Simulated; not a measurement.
Consider TePtSe (model structure).

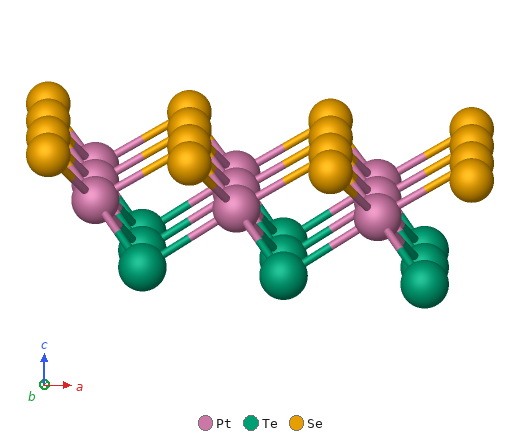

The structure (platinum pink, tellurium teal, selenium orange). Bonds to atoms that aren't drawn are left out. 3×3×1 cells are drawn. Some periodic images of atoms are drawn too.

The cell holds 3 atoms: 1 Pt, 1 Te and 1 Se. Its edges and angles: a = 3.892 Å, b = 3.892 Å, c = 28.796 Å, α = 90.0°, β = 90.0°, γ = 120.0°. The Te of the upper face replaced by Se in a single layer of Te2Pt. Vacuum lies along c.

```
Pt Te Se
1.0
     3.89246    0.00000    0.00000
    -1.94623    3.37097    0.00000
     0.00000    0.00000   28.79649
Pt Te Se
1 1 1
Direct
  0.33333 0.66667 0.32434
  0.66667 0.33333 0.27546
  0.00000 0.00000 0.36909
```

Method: DFT, PBE, plane-wave PAW, default files, scalar-relativistic, independent-particle optical response without local fields. Run with response mesh 15×15×1, line width 0.1 eV, scissors 1 eV, cutoff 420 eV, fixed occupations, geometry relaxed. Values taken over the cell's volume include its vacuum. Excitons and phonon-assisted transitions are missing, and so are local fields.

**Question.** What does the calculation give for the Im polarisability per area against photon energy?

Light drives vertical transitions, so the absorption sets in only above the least direct gap, 2.22 eV, apart from the broadening. The most distinct maxima of the Im polarisability per area, E ∥ x or y lie at 2.50, 3.55 and 6.60 eV, the highest at 2.5 eV. It passes 3 % of its top at 2.1 eV.

The Im polarisability per area, E ∥ x or y has structure finer than the step of the table below, so its rows give means over 0.5 eV, whole bins alone (the curve runs from 0 to 12 eV). Peaks (eV: height): 2.50: 21.5, 3.55: 11.9, 6.60: 7.12.

Im polarisability per area, E ∥ x or y against photon energy; means over each step:

```csv
photon energy (eV),"Im polarisability per area, E ∥ x or y (Å)"
1.5,0
2.0,2.29
2.5,17.9
3.0,11.1
3.5,9.47
4.0,6.11
4.5,4.61
5.0,2.74
5.5,2.26
6.0,3.45
6.5,6.02
7.0,4.48
7.5,3.01
8.0,1.34
8.5,1.18
9.0,1.04
9.5,1.12
10.0,1.49
10.5,1.26
11.0,1.48
11.5,1.65
```

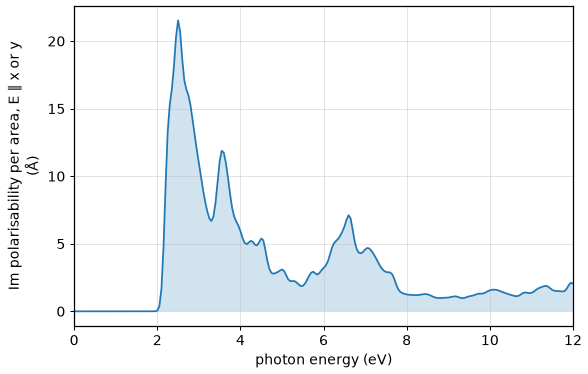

Im polarisability per area, E ∥ x or y, plotted against photon energy.

Measured cost: 33 s on 4 threads of Intel Xeon 6975P-C (Granite Rapids), shared host (SCF and optical response, PBE, TePtSe, 3 atoms, k-mesh 8×8×1, cutoff 420 eV, dense mesh 15×15×1).

[Logs are printed without paths, hosts, clocks, repeated set-up lines and the standing remarks that a program may print on its own settings, such as how far it seeks lower states.]

[Hosts, paths, dates, database ids (printed as entryN), source tags and the programs' standing remarks are cut or masked in the printed files.]
